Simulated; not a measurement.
## Na_i (void) in GaN (P6_3mc), charge 0

Aim: the structure, spin and electronic states of Na_i (void) in GaN (P6_3mc) with charge 0. The model is a cell of 72 host atoms with 1 Na put in.

Program: an electronic-structure code. Level of theory: plane-wave PAW DFT, r2SCAN; relaxation and single points of a defect supercell. Results are calculated unless marked as measured.

### Step 1. The starting structure

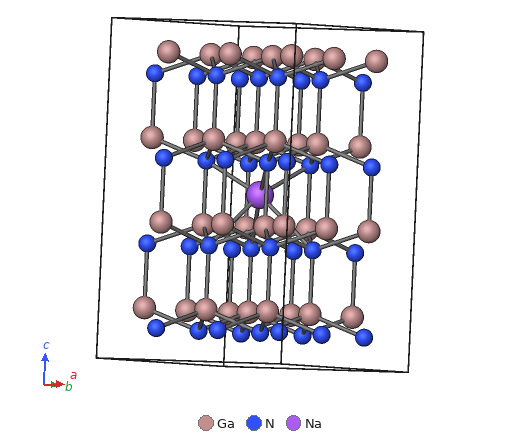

The starting structure, seen slightly off an axis (gallium pink, nitrogen blue, sodium purple). Bonds to atoms that aren't drawn are left out.

The cell holds 73 atoms: 36 Ga, 36 N and 1 Na. Its edges and angles: a = 9.550 Å, b = 9.550 Å, c = 10.368 Å, α = 90.0°, β = 90.0°, γ = 120.0°. It derives from GaN (space group P6_3mc). Nearest the centre at fractional (0.667, 0.667, 0.094): Na73 at 0.00 Å, N68 at 2.08 Å, Ga70 at 2.08 Å, N60 at 2.08 Å, Ga62 at 2.08 Å, N36 at 2.08 Å, Ga38 at 2.08 Å, N71 at 2.45 Å.

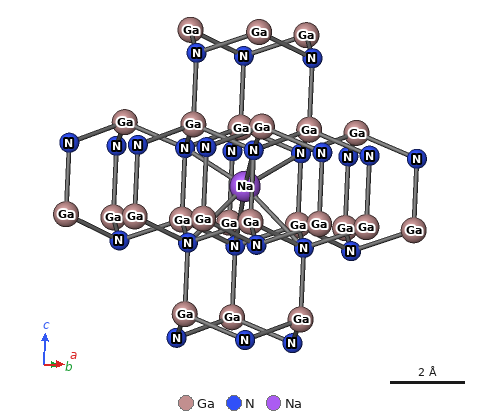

The atoms within 5 Å of the centre.

As a file:

```xyz
73
Lattice="9.5498 0.0000 0.0000 -4.7749 8.2704 0.0000 0.0000 0.0000 10.3677" Properties=species:S:1:pos:R:3 pbc="T T T"
Ga    1.5916    0.9189    2.5873
Ga    0.0000    1.8379    5.1792
N     1.5916    0.9189    4.5405
N     0.0000    1.8379    1.9486
Ga    1.5916    0.9189    7.7711
Ga    0.0000    1.8379   10.3630
N     1.5916    0.9189    9.7243
N     0.0000    1.8379    7.1324
Ga    0.0000    3.6757    2.5873
Ga   -1.5916    4.5947    5.1792
N     0.0000    3.6757    4.5405
N    -1.5916    4.5947    1.9486
Ga    0.0000    3.6757    7.7711
Ga   -1.5916    4.5947   10.3630
N     0.0000    3.6757    9.7243
N    -1.5916    4.5947    7.1324
Ga   -1.5916    6.4325    2.5873
Ga   -3.1833    7.3515    5.1792
N    -1.5916    6.4325    4.5405
N    -3.1833    7.3515    1.9486
Ga   -1.5916    6.4325    7.7711
Ga   -3.1833    7.3515   10.3630
N    -1.5916    6.4325    9.7243
N    -3.1833    7.3515    7.1324
Ga    4.7749    0.9189    2.5873
Ga    3.1833    1.8379    5.1792
N     4.7749    0.9189    4.5405
N     3.1833    1.8379    1.9486
Ga    4.7749    0.9189    7.7711
Ga    3.1833    1.8379   10.3630
N     4.7749    0.9189    9.7243
N     3.1833    1.8379    7.1324
Ga    3.1833    3.6757    2.5873
Ga    1.5916    4.5947    5.1792
N     3.1833    3.6757    4.5405
N     1.5916    4.5947    1.9486
Ga    3.1833    3.6757    7.7711
Ga    1.5916    4.5947   10.3630
N     3.1833    3.6757    9.7243
N     1.5916    4.5947    7.1324
Ga    1.5916    6.4325    2.5873
Ga    0.0000    7.3515    5.1792
N     1.5916    6.4325    4.5405
N     0.0000    7.3515    1.9486
Ga    1.5916    6.4325    7.7711
Ga    0.0000    7.3515   10.3630
N     1.5916    6.4325    9.7243
N     0.0000    7.3515    7.1324
Ga    7.9582    0.9189    2.5873
Ga    6.3665    1.8379    5.1792
N     7.9582    0.9189    4.5405
N     6.3665    1.8379    1.9486
Ga    7.9582    0.9189    7.7711
Ga    6.3665    1.8379   10.3630
N     7.9582    0.9189    9.7243
N     6.3665    1.8379    7.1324
Ga    6.3665    3.6757    2.5873
Ga    4.7749    4.5947    5.1792
N     6.3665    3.6757    4.5405
N     4.7749    4.5947    1.9486
Ga    6.3665    3.6757    7.7711
Ga    4.7749    4.5947   10.3630
N     6.3665    3.6757    9.7243
N     4.7749    4.5947    7.1324
Ga    4.7749    6.4325    2.5873
Ga    3.1833    7.3515    5.1792
N     4.7749    6.4325    4.5405
N     3.1833    7.3515    1.9486
Ga    4.7749    6.4325    7.7711
Ga    3.1833    7.3515   10.3630
N     4.7749    6.4325    9.7243
N     3.1833    7.3515    7.1324
Na    3.1833    5.5136    0.9720
```

The host's dielectric constants go in as inputs: (5.83, 5.83, 6.02) for the electrons alone, (10.10, 10.10, 11.19) with the ions, computed on the host (DFPT, PBEsol, on the r2SCAN cell), and a cell off the functional's own equilibrium shifts the ionic part.

The cell's shortest repeat is 9.5 Å.

The total moment is held at 1 μB.

### Step 2. Relaxation, r2SCAN

Random displacements of about 0.05 Å break the site symmetry at the start, so that the relaxation can reach a distorted minimum if there is one. Forces are taken at one point at (¼, ¼, ¼). The electron count is odd, so at least one spin is unpaired; this run locks the moment at 1 μB.

q0_M1.relax/input.yaml reads:

```yaml
crystal:
  lattice:
    - [9.54981763, 0.0, 0.0]
    - [-4.77490882, 8.27038467, 0.0]
    - [0.0, 0.0, 10.36766323]
  atoms:
    - { symbol: Ga, position: [0.22222222, 0.11111111, 0.24955312] }
    - { symbol: Ga, position: [0.11111111, 0.22222222, 0.49955312] }
    - { symbol: "N", position: [0.22222222, 0.11111111, 0.43794688] }
    - { symbol: "N", position: [0.11111111, 0.22222222, 0.18794688] }
    - { symbol: Ga, position: [0.22222222, 0.11111111, 0.74955312] }
    - { symbol: Ga, position: [0.11111111, 0.22222222, 0.99955312] }
    - { symbol: "N", position: [0.22222222, 0.11111111, 0.93794688] }
    - { symbol: "N", position: [0.11111111, 0.22222222, 0.68794688] }
    - { symbol: Ga, position: [0.22222222, 0.44444444, 0.24955312] }
    - { symbol: Ga, position: [0.11111111, 0.55555556, 0.49955312] }
    - { symbol: "N", position: [0.22222222, 0.44444444, 0.43794688] }
    - { symbol: "N", position: [0.11111111, 0.55555556, 0.18794688] }
    - { symbol: Ga, position: [0.22222222, 0.44444444, 0.74955312] }
    - { symbol: Ga, position: [0.11111111, 0.55555556, 0.99955312] }
    - { symbol: "N", position: [0.22222222, 0.44444444, 0.93794688] }
    - { symbol: "N", position: [0.11111111, 0.55555556, 0.68794688] }
    - { symbol: Ga, position: [0.22222222, 0.77777778, 0.24955312] }
    - { symbol: Ga, position: [0.11111111, 0.88888889, 0.49955312] }
    - { symbol: "N", position: [0.22222222, 0.77777778, 0.43794688] }
    - { symbol: "N", position: [0.11111111, 0.88888889, 0.18794688] }
    - { symbol: Ga, position: [0.22222222, 0.77777778, 0.74955312] }
    - { symbol: Ga, position: [0.11111111, 0.88888889, 0.99955312] }
    - { symbol: "N", position: [0.22222222, 0.77777778, 0.93794688] }
    - { symbol: "N", position: [0.11111111, 0.88888889, 0.68794688] }
    - { symbol: Ga, position: [0.55555556, 0.11111111, 0.24955312] }
    - { symbol: Ga, position: [0.44444444, 0.22222222, 0.49955312] }
    - { symbol: "N", position: [0.55555556, 0.11111111, 0.43794688] }
    - { symbol: "N", position: [0.44444444, 0.22222222, 0.18794688] }
    - { symbol: Ga, position: [0.55555556, 0.11111111, 0.74955312] }
    - { symbol: Ga, position: [0.44444444, 0.22222222, 0.99955312] }
    - { symbol: "N", position: [0.55555556, 0.11111111, 0.93794688] }
    - { symbol: "N", position: [0.44444444, 0.22222222, 0.68794688] }
    - { symbol: Ga, position: [0.55555556, 0.44444444, 0.24955312] }
    - { symbol: Ga, position: [0.44444444, 0.55555556, 0.49955312] }
    - { symbol: "N", position: [0.55555556, 0.44444444, 0.43794688] }
    - { symbol: "N", position: [0.44444444, 0.55555556, 0.18794688] }
    - { symbol: Ga, position: [0.55555556, 0.44444444, 0.74955312] }
    - { symbol: Ga, position: [0.44444444, 0.55555556, 0.99955312] }
    - { symbol: "N", position: [0.55555556, 0.44444444, 0.93794688] }
    - { symbol: "N", position: [0.44444444, 0.55555556, 0.68794688] }
    - { symbol: Ga, position: [0.55555556, 0.77777778, 0.24955312] }
    - { symbol: Ga, position: [0.44444444, 0.88888889, 0.49955312] }
    - { symbol: "N", position: [0.55555556, 0.77777778, 0.43794688] }
    - { symbol: "N", position: [0.44444444, 0.88888889, 0.18794688] }
    - { symbol: Ga, position: [0.55555556, 0.77777778, 0.74955312] }
    - { symbol: Ga, position: [0.44444444, 0.88888889, 0.99955312] }
    - { symbol: "N", position: [0.55555556, 0.77777778, 0.93794688] }
    - { symbol: "N", position: [0.44444444, 0.88888889, 0.68794688] }
    - { symbol: Ga, position: [0.88888889, 0.11111111, 0.24955312] }
    - { symbol: Ga, position: [0.77777778, 0.22222222, 0.49955312] }
    - { symbol: "N", position: [0.88888889, 0.11111111, 0.43794688] }
    - { symbol: "N", position: [0.77777778, 0.22222222, 0.18794688] }
    - { symbol: Ga, position: [0.88888889, 0.11111111, 0.74955312] }
    - { symbol: Ga, position: [0.77777778, 0.22222222, 0.99955312] }
    - { symbol: "N", position: [0.88888889, 0.11111111, 0.93794688] }
    - { symbol: "N", position: [0.77777778, 0.22222222, 0.68794688] }
    - { symbol: Ga, position: [0.88888889, 0.44444444, 0.24955312] }
    - { symbol: Ga, position: [0.77777778, 0.55555556, 0.49955312] }
    - { symbol: "N", position: [0.88888889, 0.44444444, 0.43794688] }
    - { symbol: "N", position: [0.77777778, 0.55555556, 0.18794688] }
    - { symbol: Ga, position: [0.88888889, 0.44444444, 0.74955312] }
    - { symbol: Ga, position: [0.77777778, 0.55555556, 0.99955312] }
    - { symbol: "N", position: [0.88888889, 0.44444444, 0.93794688] }
    - { symbol: "N", position: [0.77777778, 0.55555556, 0.68794688] }
    - { symbol: Ga, position: [0.88888889, 0.77777778, 0.24955312] }
    - { symbol: Ga, position: [0.77777778, 0.88888889, 0.49955312] }
    - { symbol: "N", position: [0.88888889, 0.77777778, 0.43794688] }
    - { symbol: "N", position: [0.77777778, 0.88888889, 0.18794688] }
    - { symbol: Ga, position: [0.88888889, 0.77777778, 0.74955312] }
    - { symbol: Ga, position: [0.77777778, 0.88888889, 0.99955312] }
    - { symbol: "N", position: [0.88888889, 0.77777778, 0.93794688] }
    - { symbol: "N", position: [0.77777778, 0.88888889, 0.68794688] }
    - { symbol: Na, position: [0.666667, 0.666667, 0.09375] }
  host:
    repeats: [3, 3, 2]
    atoms:
      - { symbol: Ga, position: [0.66666667, 0.33333333, 0.49910624] }
      - { symbol: Ga, position: [0.33333333, 0.66666667, 0.99910624] }
      - { symbol: "N", position: [0.66666667, 0.33333333, 0.87589376] }
      - { symbol: "N", position: [0.33333333, 0.66666667, 0.37589376] }
basis:
  ecutwfc: 500
  xc_grid: 2
hamiltonian:
  xc: r2scan
  pseudopotentials: { kind: paw, paw: { folder: soft_1 } }
kpoints:
  mp_grid: { grid: [1, 1, 1], shift: [0.25, 0.25, 0.25] }
magnetization:
  spin_polarized: true
  initial_magnetization: 1
  spin_locking: { lock_magnetization: hard }
scf:
  occupations: { method: fixed }
  max_iter: 80
output:
  forces: true
  charged_corrections:
    epsilon: [5.83, 5.83, 6.02]
    static_epsilon: [10.1, 10.1, 11.19]
    defect_position: [0.666667, 0.666667, 0.09375]
relax:
  f_tol: 0.02
  max_steps: 80
  random_displacement: { amplitude: 0.05, seed: 495 }
checkpoint:
  write: "../q0_M1.relax.run"
  compress: false
  write_wavefunctions: true
  write_every: 100000
```

The run is started by

```bash
$ dft run input.yaml --threads 4 --pin off --max-ram 15073MiB --backend cpu --events-out ev --progress --plain --runs-dir out
```

Numbers of over 12 decimals in the logs are rounded to 6 here.

Output:

```text
[... repeated set-up lines and file paths are left out, and long positions are rounded to six places ...]
Warning: This run holds its total moment fixed (magnetization.spin_locking.lock_magnetization: hard) and mixes its density by anderson or broyden (scf.mixing.algorithm, typed or taken by auto). [...]
Engine: dft, aarch64-unknown-linux-gnu
Pseudopotentials: kind: paw
Pseudopotential: Ga, paw, valence charge 13, recommended cutoff 500 eV (meta_gga), soft_1/Ga.paw
Pseudopotential: N, paw, valence charge 5, recommended cutoff 500 eV (meta_gga), soft_1/N.paw
Pseudopotential: Na, paw, valence charge 9, recommended cutoff 500 eV (meta_gga), soft_1/Na.paw
Functional definition: r2SCAN
  parameter k0 = 0.174
  parameter k1 = 0.065
  parameter a1 = 4.9479
  exchange = r2scan_x(k0 = k0, k1 = k1, a1 = a1)
  correlation = r2scan_c
Crystal: 73 atoms, lattice volume = 818.845 Å³
Basis set: ecut = 500 eV, 20899 PW (Γ), exchange–correlation on 144×144×160 points (8 copies of the dense FFT grid, shifted against one another)
Bands: 402, of which v1, the nominal top of the filled ones, is band 329 counted from 1 (328 counted from 0)
Symmetry: 1 space group operations
k-points: 1
Non-local potential: Ga, projectors of the file, l = 0: 2, l = 1: 2, l = 2: 3, l = 3: 1
Non-local potential: N, projectors of the file, l = 0: 2, l = 1: 2, l = 2: 1
Non-local potential: Na, projectors of the file, l = 0: 3, l = 1: 2, l = 2: 1
PAW form: soft (Blöchl's): semilocal exchange-correlation on the pseudo side does not see the compensation charge
PAW frozen core: Ga, regenerated for the run's functional (the file was generated under x = pbe(κ = 0.804, μ = 0.219515), c = pbe(β = 0.066725))
PAW frozen core: N, regenerated for the run's functional (the file was generated under x = pbe(κ = 0.804, μ = 0.219515), c = pbe(β = 0.066725))
PAW frozen core: Na, regenerated for the run's functional (the file was generated under x = pbe(κ = 0.804, μ = 0.219515), c = pbe(β = 0.066725))
PAW one-centre angular grid: Ga, 590 points (default); XC on 160 Gauss nodes
PAW one-centre angular grid: N, 302 points (default); XC on 160 Gauss nodes
PAW one-centre angular grid: Na, 302 points (default); XC on 317 of its mesh's 2451 points in the sphere
Initial density: superposition of atomic densities (chi_scale 0.1, normalization cell, long waves kept (reshape's long-wave potential 0.26 eV rms))
Starting moments: Σ|m| = 1 μB on 73 of 73 sites
Initial wavefunctions: pseudopotential atomic-orbital guess
Functional: x = r2scan, c = r2scan; τ floored in thin density (d = 2e-4 eV/Å³)
SCF iter   1: F=—  HF=-151849.453780 eV  |F-HF|=—  |Δ(HF+E_count)|=         —  Δρ=5.85e-2 (↑5.69e-2 ↓5.85e-2)  dr2=9.18e1  dr2_τ=2.57e0  dr2_m=2.72e-2  M=1.000 μB ∫|m|=1.036 μB  β_m=1.20  ethr=3.10e-3  ⟨swp⟩=4.0  Hψ=2156  notcnv=0  defer=140
preconditioner: auto → Resta (q_TF=auto, 2.630 Å⁻¹)  ε∞=4.4  [insulator: Δε(μ)=0.744 eV  Ē_g=17.925 eV  n_scr=236 (ndim 8)  ℏωp=33.1 eV  f_vac=0.000  ε∞_Penn≈4.4]
spin=Collinear: Resta preconditioning applied to the charge; magnetization (m = ρ↑ − ρ↓) channel mixes plain (no charge-response kernel on spin).
SCF iter   2: F=—  HF=-151834.449034 eV  |F-HF|=—  |Δ(HF+E_count)|=    1.50e1  Δρ=3.70e-2 (↑3.70e-2 ↓3.66e-2)  dr2=3.39e1  dr2_τ=1.29e-1  dr2_m=1.33e-3  M=1.000 μB ∫|m|=1.108 μB  β_m=1.20  ethr=3.10e-3  ⟨swp⟩=2.0  Hψ=1537  notcnv=0  defer=136  κ⁻¹=1.0e0(r=1)
SCF iter   3: F=—  HF=-151831.414672 eV  |F-HF|=—  |Δ(HF+E_count)|=    3.03e0  Δρ=1.67e-2 (↑1.64e-2 ↓1.67e-2)  dr2=5.26e0  dr2_τ=3.05e-2  dr2_m=1.42e-3  M=1.000 μB ∫|m|=1.131 μB  β_m=1.20  ethr=3.10e-3  ⟨swp⟩=3.0  Hψ=1328  notcnv=0  defer=142  κ⁻¹=7.7e-2(r=2)
[...]
relax step   6: F+E_penalty+E_count = -151834.80401690 eV  Δ(F+E_penalty+E_count) = -1.040e-4 eV  max|allowed force component| = 6.473e-3 eV/Å  Δτ_max = 0.0028 Å  (7 SCF iters, accepted)
NSCF: frozen V_eff on 1 k-points
[...]
SCF 7 converged in 2 iterations: F = -151834.804017 eV  dr2 = 4.96e-9
NSCF: frozen V_eff on 1 k-points
[...]
SCF converged after 2 iterations
Stability not checked: this state was not tested for a lower state beside it, because the mixer in use, unlike msr1, does not test its closes by its own steps (another_mixer; see scf.mixing.algorithm and scf.lower_state_search)
Magnetization: 1.0000 μB (329.0000 up, 328.0000 down)
Absolute magnetization: 1.0755 μB (∫|ρ↑−ρ↓|, with the PAW one-centre terms)
Spin contamination: 0.0003 ħ² per cell (⟨S²⟩ above its minimum at these occupations)
Per-site moments (μB) at R_I (Å): [(0.00147571, 0.799627), (0.00124236, 0.800250), (0.013568, 0.800250), [... 70 left out ...]
Free energy (F): -151834.804017 eV
Harris-Foulkes:  -151834.804017 eV  (|F-HF|=1.30e-8)
Internal energy: -151834.804017 eV  (E = F + TS)
E sigma→0 (E₀):  -151834.804017 eV
Fermi energy:    13.388211 (↑ 13.388211, ↓ 9.323050) eV
--- Per-component energies (eV) ---
  E_band       = -606.796414
  E_kinetic    = 8790.282432
  E_local      = -51865.302657  (includes V_loc(G=0)·N_el)
  E_nonlocal   = -1629.585468
  E_hartree    = 32649.255518
  E_xc         = -4216.089799
  E_vxc        = -5107.349037  (∫ρ·V_xc dr)
  E_paw        = -77381.043053  (= ΣΔE_a)
  E_vpaw       = -16372.926365  (= ΣTr[D̂ρ^β])
  E_aug_tail   = 0.000858  (compensation charges beyond the density's cutoff)
  E_vtau       = 279.572711  (kinetic-family band-sum trace: ∫τ·v_τ [+ j·A + Jᵃ·Aᵃ] dr)
  E_ewald      = -58157.720894
  E_core_change = -24.600952  (= ΣΔE_core)
  E_smearing   = -0.000000  (= −TS)
  E_closure    = 0.000000  (closes the sum)
  Σ components = -151834.804017   (vs F -151834.804017, Δ=0.00e0)
--- Forces (eV/Å), atoms counted from 1 ---
  atom   1  Ga    -0.00008103     0.00055541     0.00189518
  atom   2  Ga    -0.00022996     0.00005296     0.00092169
  [... 33 atoms left out ...]
  atom  36  N     -0.00451116    -0.00305609     0.00327034
  [... 1 atom left out ...]
  atom  38  Ga    -0.00038598     0.00150667     0.00249394
  [... 2 atoms left out ...]
  atom  41  Ga     0.00191008    -0.00398135     0.00181688
  [... 18 atoms left out ...]
  atom  60  N     -0.00312247     0.00023137    -0.00092931
  [... 1 atom left out ...]
  atom  62  Ga    -0.00077060     0.00289357     0.00060522
  [... 2 atoms left out ...]
  atom  65  Ga    -0.00025151    -0.00086916     0.00352387
  [... 2 atoms left out ...]
  atom  68  N     -0.00049374    -0.00647272    -0.00296323
  [... 1 atom left out ...]
  atom  70  Ga     0.00131973     0.00523448    -0.00415004
  atom  71  N      0.00184159    -0.00052941     0.00080556
  [... 1 atom left out ...]
  atom  73  Na     0.00357111    -0.00010189     0.00181538
  max |Σ_I F_I| component: 5.49e-3 eV/Å
--- Band table (eV) ---
  k-point 0 ↑: bands = ["-43.8249", "-14.4364", "-14.4350", "-14.3700", [... 394 left out ...] "18.9109", "18.9795", "19.0960", "19.2626"]
  k-point 0 ↓: bands = ["-43.8245", "-14.4352", "-14.4342", "-14.3691", [... 394 left out ...] "18.9452", "19.0180", "19.1324", "19.2960"]
--- Relaxed structure (6 steps of the walk, 6 accepted, 0 SCFs on fresh bases) ---
  F+E_penalty+E_count = -151834.80401690 eV   max|allowed force component| = 6.473e-3 eV/Å
  atoms:
    - { symbol: Ga, position: [0.222942, 0.111893, 0.250068] }
    - { symbol: Ga, position: [0.112062, 0.222770, 0.498099] }
    [... 33 atoms left out ...]
    - { symbol: N, position: [0.441055, 0.554479, 0.187607] }
    [... 1 atom left out ...]
    - { symbol: Ga, position: [0.423521, 0.545745, 0.989960] }
    [... 2 atoms left out ...]
    - { symbol: Ga, position: [0.552335, 0.782553, 0.255227] }
    [... 18 atoms left out ...]
    - { symbol: N, position: [0.780367, 0.554577, 0.187626] }
    [... 1 atom left out ...]
    - { symbol: Ga, position: [0.789159, 0.545913, 0.989958] }
    [... 2 atoms left out ...]
    - { symbol: Ga, position: [0.897532, 0.782540, 0.255236] }
    [... 2 atoms left out ...]
    - { symbol: N, position: [0.780448, 0.893777, 0.187560] }
    [... 1 atom left out ...]
    - { symbol: Ga, position: [0.789151, 0.911215, 0.989915] }
    - { symbol: N, position: [0.887517, 0.777562, 0.939508] }
    [... 1 atom left out ...]
    - { symbol: Na, position: [0.667268, 0.667525, 0.090415] }
```

The job ended after 6.8 min (4 threads of Arm Neoverse V2, shared host; peak memory 5 GiB; 27 min of CPU time).

Step by step:

```csv
step,energy less that of the first step (eV),largest force component (eV/Å)
1,0.0000,5.6097
2,-2.7491,2.1444
3,-3.4958,0.2533
4,-3.5021,0.1292
5,-3.5029,0.0324
6,-3.5030,0.0065
```

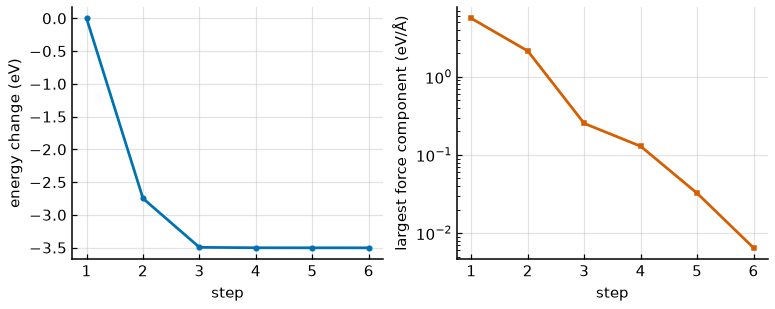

Energy and largest force along the relaxation.

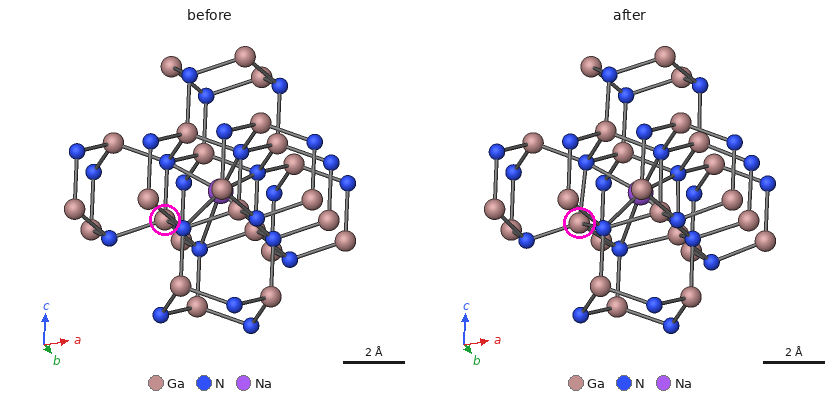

Before and after: the atoms that start within 5 Å of the centre. Ga38, which moves most, is ringed if it is among them.

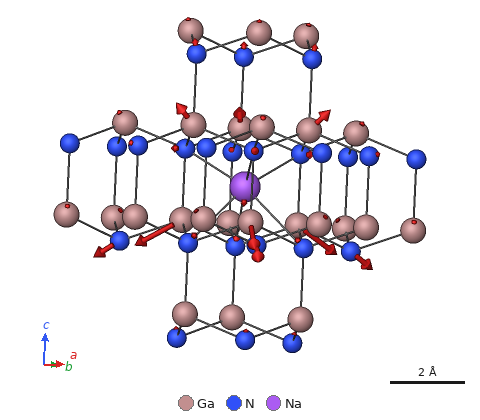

Displacements in the relaxation from the typed sites near the centre, exaggerated, the mean shift taken out; the longest in the cell stands for 0.20 Å.

The atoms that moved most (Å, from the sites as typed, ahead of the random displacement, the mean shift of all atoms taken out):

```csv
atom,dx,dy,dz,length
Ga38,-0.155,-0.088,-0.096,0.203
Ga70,0.000,0.178,-0.097,0.202
Ga62,0.152,-0.087,-0.096,0.200
N15,-0.078,-0.047,-0.057,0.107
N55,0.001,0.091,-0.057,0.107
N63,0.077,-0.044,-0.057,0.105
Ga33,0.000,-0.066,0.062,0.091
Ga65,0.057,0.032,0.062,0.090
```

The largest force component ends at 0.0065 eV/Å, within the tolerance of 0.02 eV/Å. The energy fell by 3.50 eV, counted from the randomly displaced start.

Neighbours of Na73 at the end:

```csv
atom,distance (Å)
N60,2.124
N36,2.125
N68,2.125
Ga62,2.267
Ga70,2.269
Ga38,2.269
N39,2.399
N47,2.400
N71,2.401
```

[end of part 1 of 2]

[Logs are printed without paths, hosts, clocks, repeated set-up lines and the standing remarks that a program may print on its own settings, such as how far it seeks lower states.]

[Hosts, paths, dates, database ids (printed as entryN), source tags and the programs' standing remarks are cut or masked in the printed files.]

[A defect's name tells the site on which it was built; relaxed atoms can leave that site.]

[For some hosts the program warned that the k-mesh of the response run may be too coarse for force constants and the static dielectric constant; such warnings are not shown here.]
